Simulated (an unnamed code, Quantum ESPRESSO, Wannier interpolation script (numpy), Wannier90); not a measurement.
# ZrTi in the unnamed code and in Quantum ESPRESSO with Wannier90, part 2 of 2

Aim: run one cell of ZrTi through two programs and see how far the Hall conductivities agree.

unnamed code, and Quantum ESPRESSO with Wannier90; PBE, plane waves, spinors with spin–orbit coupling; Wannier interpolation.

So far, spin Hall conductivity: step 4 (Berry-phase sums) -180.

## (8) Wannier90

Level of this step: PBE plane-wave DFT on spinors with spin-orbit coupling, PseudoDojo norm-conserving fully relativistic potentials; Wannier functions (Wannier90).

The subspace is chosen for smoothness across the zone with the frozen states kept; with no localisation steps the functions are the projections of the trial orbitals on that subspace.

w.win reads:

```
num_wann = 36
num_bands = 74
exclude_bands = 1-16
dis_win_max = 49.22
dis_froz_max = 16.62
dis_num_iter = 100
dis_conv_tol = 1e-7
dis_mix_ratio = 0.8
num_iter = 0
conv_tol = 1e-6
conv_window = 4
num_print_cycles = 50
guiding_centres = true
spinors = true
spn_formatted = true
write_u_matrices = true
begin projections
f=0.000000,0.000000,0.000000:s;p;d
f=0.333333,0.666667,0.500000:s;p;d
end projections
begin unit_cell_cart
ang
 3.10899419 0.00000000 0.00000000
 -1.55449709 2.69246795 0.00000000
 0.00000000 0.00000000 4.92046700
end unit_cell_cart
begin atoms_frac
Zr 0.00000000 0.00000000 0.00000000
Ti 0.33333333 0.66666667 0.50000000
end atoms_frac
mp_grid = 5 5 3
begin kpoints
 0.0000000000 0.0000000000 0.0000000000
 0.0000000000 0.0000000000 0.3333333333
 0.0000000000 0.0000000000 0.6666666667
 ... (the rest of the uniform mesh)
end kpoints
```

The run is started by

```bash
OMP_NUM_THREADS=1 mpirun -n 2 wannier90.x w > wannier90.out
```

What it wrote:

```text
[excerpt: banners, tables of k-points and intermediate centres left out]
                                    SYSTEM
                                    ------
                              Lattice Vectors (Ang)
                    a_1     3.108994   0.000000   0.000000
                    a_2    -1.554497   2.692468   0.000000
                    a_3     0.000000   0.000000   4.920467
                   Unit Cell Volume:      41.18858  (Ang^3)
                        Reciprocal-Space Vectors (Ang^-1)
                    b_1     2.020970   1.166808  -0.000000
[...]
 All done: wannier90 exiting
```

Wannier90's subspace iteration was stopped at its cap, which is common practice; the check of the interpolation is the first test of the model.

Read from the output:

```
gauge-invariant spread : 35.21 Å²
diagonal spread        : 0.05316 Å²
off-diagonal spread    : 24.78 Å²
total spread           : 60.05 Å²
```

Interpolated by postw90 (geninterp) along a path through the zone, the model misses the run's bands near the Fermi energy by 17 meV r.m.s. (105 meV at most).

## (9) Berry-phase sums

The same sums are made on Wannier90's model.

A script takes Wannier90's subspace and gauge as they are, with no iterations of its own, and reads the exact spin matrices. Pairs of states closer than 0.02 eV are damped in the spin and orbital sums (the key broadening serves the optics alone). Meshes are rounded to multiples of the Wannier mesh, and the results are averaged over the point group, which imposes its zeros and equalities. 

berry.in reads:

```
seed = w
model = wannier90
reduce_mesh = true
fermi_energy = 13.61555
temperature = 300
threads = 2
electrons = 8
meshes = 25 25 15  50 50 30  75 75 45
outer_window = 7.56 49.22
frozen_window = 7.56 16.62
broadening = 0.1
plane = -0.0 -0.5 -0.5  0 1 0  0 0 1
plane_points = 61
node_window = 0.2
node_mesh = 14
```

The run is started by

```bash
python berry.py berry.in
```

What it wrote:

```text
Wannier interpolation of Berry-phase quantities

 bands 74, functions 36, k-points 75 (5 5 3), neighbours 8
 states in the outer window: 68 to 72; frozen: 14 to 20
 subspace: Omega_I = 35.2142 A^2 [...]; least singular value of the projections 3.51e-02; [...]; share on the trial orbitals 0.9738
 total spread 60.0492 A^2
   n      centre (A)                     spread (A^2)
   1    0.0000    0.0000    0.0000     2.5659
   2    0.0000    0.0000    0.0000     2.5659
   3    0.0000    0.0000    0.0000     2.7892
   4    0.0000    0.0000    0.0000     2.7892
   5    0.0000   -0.0290    0.0000     2.7704
   6    0.0000   -0.0290    0.0000     2.7704
[...]
sums are averaged over 24 operations of the point group (12 with time reversal)
 Fermi level of the model for 8 electrons at 300 K: 13.5944 eV (-21 meV from the typed one)
 model ready after 13 s

 anomalous Hall conductivity at the Fermi level (S/cm)
   mesh            T = 0: yz          zx          xy    |  T: yz          zx          xy       seconds   points summed
   25   25   15          0.0         0.0         0.0  |         0.0         0.0         0.0      23.5      9375
   50   50   30          0.0         0.0         0.0  |         0.0         0.0         0.0      15.8      6300
   75   75   45          0.0         0.0         0.0  |         0.0         0.0         0.0      43.5     16200
 mesh 25 25 15: spin Hall z:xy x:yz y:zx    -198.4     -23.9      31.7; orbital    2845.0    5188.1    4215.5; Nernst   0.000   0.000   0.000
 mesh 50 50 30: spin Hall z:xy x:yz y:zx    -201.2     -33.8      22.8; orbital    2845.5    5200.9    4209.9; Nernst   0.000   0.000   0.000
 mesh 75 75 45: spin Hall z:xy x:yz y:zx    -200.0     -31.4      23.3; orbital    2845.9    5200.6    4209.1; Nernst   0.000   0.000   0.000
 largest part removed by the averaging on the shifted mesh 25 25 15 (noise of model and mesh): ahc 3, shc 16, ohc 5

 at the Fermi level, T = 300 K: states below 8.000, density of states 1.984 /eV a cell
[...]
plasma energies xx yy zz (eV):    3.711    3.711    3.321
[...]
spin Hall conductivity ((hbar/e) S/cm); rows current, columns field
   x         0.0        0.0        0.0
             0.0        0.0      -31.4
             0.0      -23.3        0.0
   y         0.0        0.0       31.4
             0.0        0.0        0.0
            23.3        0.0        0.0
   z         0.0     -200.0        0.0
           200.0        0.0        0.0
             0.0        0.0        0.0
 orbital (atom-centred) Hall conductivity ((hbar/e) S/cm); rows current, columns field
   x         0.0        0.0        0.0
             0.0        0.0     5200.6
             0.0    -4209.1        0.0
   y         0.0        0.0    -5200.6
             0.0        0.0        0.0
          4209.1        0.0        0.0
   z         0.0     2845.9        0.0
         -2845.9        0.0        0.0
             0.0        0.0        0.0
[...]
curvature map on 61 x 61 points: largest |Omega| x y z (A^2)      210.3        0.0        0.0

 touching points of neighbouring bands within 0.2 eV: 40 found (18 s; the search isn't exhaustive)
    k (fractional)              lower band  E-EF (eV)  Chern number
   0.0002  -0.0002   0.4881        7       0.050 line or unresolved
   0.0010  -0.0001  -0.4998        5      -0.059 line or unresolved
   0.0000   0.1478  -0.3985        7      -0.025 line or unresolved
   0.1478   0.0000  -0.3985        7      -0.025 line or unresolved
  -0.1383   0.0000   0.3775        7       0.068 line or unresolved
   0.0000  -0.1383   0.3775        7       0.068 line or unresolved
   0.1483  -0.1483  -0.3997        7      -0.031 line or unresolved
  -0.1483   0.1483  -0.3997        7      -0.031 line or unresolved
   0.0000  -0.1265  -0.3550        7       0.169 line or unresolved
  -0.1265   0.0000  -0.3550        7       0.169 line or unresolved
   0.1427   0.0000  -0.1018        7       0.070 line or unresolved
   0.0000   0.1427  -0.1018        7       0.070 line or unresolved
   0.1819   0.0000   0.0705        7      -0.174 line or unresolved
   0.0000   0.1819   0.0705        7      -0.174 line or unresolved
   0.1583   0.1583  -0.4814        9       0.141 line or unresolved
   0.4589   0.2286  -0.5000       11       0.105 line or unresolved
   0.2286   0.4589   0.5000       11       0.105 line or unresolved
   0.1583  -0.3167   0.4814        9       0.141 line or unresolved
  -0.3167   0.1583   0.4814        9       0.141 line or unresolved
  -0.3220  -0.3220   0.2567       11       0.119 line or unresolved
  -0.2620  -0.4792  -0.5000       11       0.080 line or unresolved
  -0.4792  -0.2620  -0.5000       11       0.080 line or unresolved
   0.3220   0.3220  -0.2567       11       0.119 line or unresolved
   0.2334   0.3006  -0.5000       11       0.098 line or unresolved
   0.3006   0.2334   0.5000       11       0.098 line or unresolved
  -0.3333  -0.3333   0.2573       11       0.112 line or unresolved
  -0.1005   0.1952  -0.0209        6      -0.142 line or unresolved
   0.1953  -0.1003  -0.0209        6      -0.143 line or unresolved
  -0.3333  -0.3333  -0.2790       10       0.075 line or unresolved
  -0.2147  -0.3951  -0.5000       11       0.125 line or unresolved
  -0.3951  -0.2147   0.5000       11       0.125 line or unresolved
  -0.0951   0.1953   0.0209        6      -0.143 line or unresolved
   0.1953  -0.0951   0.0209        6      -0.143 line or unresolved
  -0.3333  -0.3333   0.2790       10       0.075 line or unresolved
   0.3561   0.3220  -0.2567       11       0.119 line or unresolved
   0.3220   0.3561  -0.2567       11       0.119 line or unresolved
  -0.3561  -0.3220  -0.2567       11       0.119 line or unresolved
  -0.3220  -0.3561  -0.2567       11       0.119 line or unresolved
   0.3561   0.3220   0.2567       11       0.119 line or unresolved
   0.3220   0.3561   0.2567       11       0.119 line or unresolved

 done after 125 s
```

Elapsed: 2.1 min, on 2 threads; peak memory 0.42 GiB; 3.6 min of CPU time.

Counting electrons on the dense mesh moves the Fermi energy by -21 meV from the typed one; the mesh and smearing of the self-consistent run and the miss of the model all enter. All sums of the script use the moved value.

The model follows the run's bands within 1.5 eV of the Fermi energy to 17 meV r.m.s. and 105 meV at worst, inside the 50 and 400 meV that were set as limits.

On the meshes from coarse to fine the spin Hall component z:xy at 300 K reads -198, -201 and -200 (hbar/e) S/cm. The last step changes it by under 1 %, so at the Fermi energy the sum has settled for this model.

## (10) Side by side

Potentials: PAW in the unnamed code, norm-conserving in Quantum ESPRESSO. Cutoffs 420 and 966 eV, self-consistent meshes 8×8×4 and 8×8×4, smearing 0.05 and 0.05 eV.

```csv
quantity,unnamed code,Quantum ESPRESSO
spin Hall conductivity ((hbar/e) S/cm),-180,-200
"miss along the path near the Fermi energy, r.m.s. (eV)",0.03822,0.0171
```

The runs together, line x:yz. The spin Hall conductivity, x:yz by shift of the Fermi energy, zero at the neutral filling; values in (hbar/e) S/cm:

```csv
shift of the Fermi energy (eV),unnamed code,Quantum ESPRESSO
-1.50,187,160
-1.25,105,87.5
-1.00,113,85.5
-0.75,68.8,33.9
-0.50,0.4,-12
-0.25,-12.7,1.7
0.00,-4.00,-31.4
0.25,-326,-352
0.50,-464,-512
0.75,-892,-888
1.00,-215,-164
1.25,-292,-348
1.50,-171,-174
```

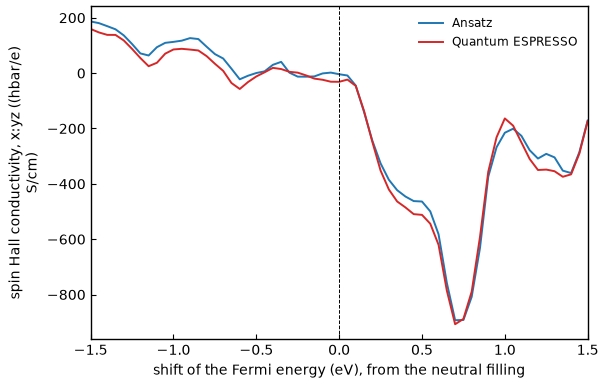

Spin Hall conductivity, x:yz, plotted against shift of the Fermi energy.

## (11) Size in conductance quanta

The volume an atom is 20.59 Å³, and its cube root, d = 2.74 Å, serves as a length scale. One conductance quantum over that length gives (e²/h)/d = 3.874×10⁻⁵ S / 2.74×10⁻⁸ cm = 1414 S/cm. The computed -200 (ħ/e) × S/cm is -0.14 of that. For a sample with a resistivity of 50 μΩ cm (σ = 2×10⁴ S/cm, a value assumed for the example) the spin Hall angle, θ = (2e/ħ) σ_s/σ, would be 2 × -200/20000 = -2 %; authors who leave out the factor 2 quote half of that.

## (12) Summary of results

```yaml
spin_hall_conductivity_dft: -180 (hbar/e) S/cm
spin_hall_conductivity_quantum_espresso: -200 (hbar/e) S/cm
```

The spin Hall conductivities, -180 and -200, differ by 10 % of the larger. Along the transition series the intrinsic spin Hall conductivity tends to be negative up to about seven s and d electrons an atom and positive beyond, following the sign of L·S. This crystal has 4, and its sign follows the trend. Over the scan the two curves (x:yz) lie furthest apart at a shift of 1.25 eV (-292 against -348), which is 6.3 % of the larger curve's peak. Both models are summed by one script on like meshes, so this tests the states and the Wannier functions, not the sum. The spin operators differ too: projected for the unnamed code, exact for Quantum ESPRESSO. The orbital Hall values in the logs, 2527 and 2846, rest on different operators (the key l_leaves_out is set in one alone) and can't be compared. Only the intrinsic part is computed; wherever there are carriers, scattering adds side-jump and skew parts of either sign. The cell comes from a database of computed structures and need not be a phase that has been made.

[Logs and program files are shortened in this print: banners, set-up blocks, solver, clock and traceback lines can be left out without a mark of their own.]

[Logs are printed without paths, hosts, clocks, repeated set-up lines and the standing remarks that a program may print on its own settings, such as how far it seeks lower states.]

[Hosts, paths, dates, database ids (printed as entryN), source tags and the programs' standing remarks are cut or masked in the printed files.]

[Where a cell is said to come from a database of computed structures, the database is the Materials Project.]

[Lattice constants of own cells that a recipe calls measured were typed without a cited source.]

[This study's Quantum ESPRESSO runs used version 7.5.]
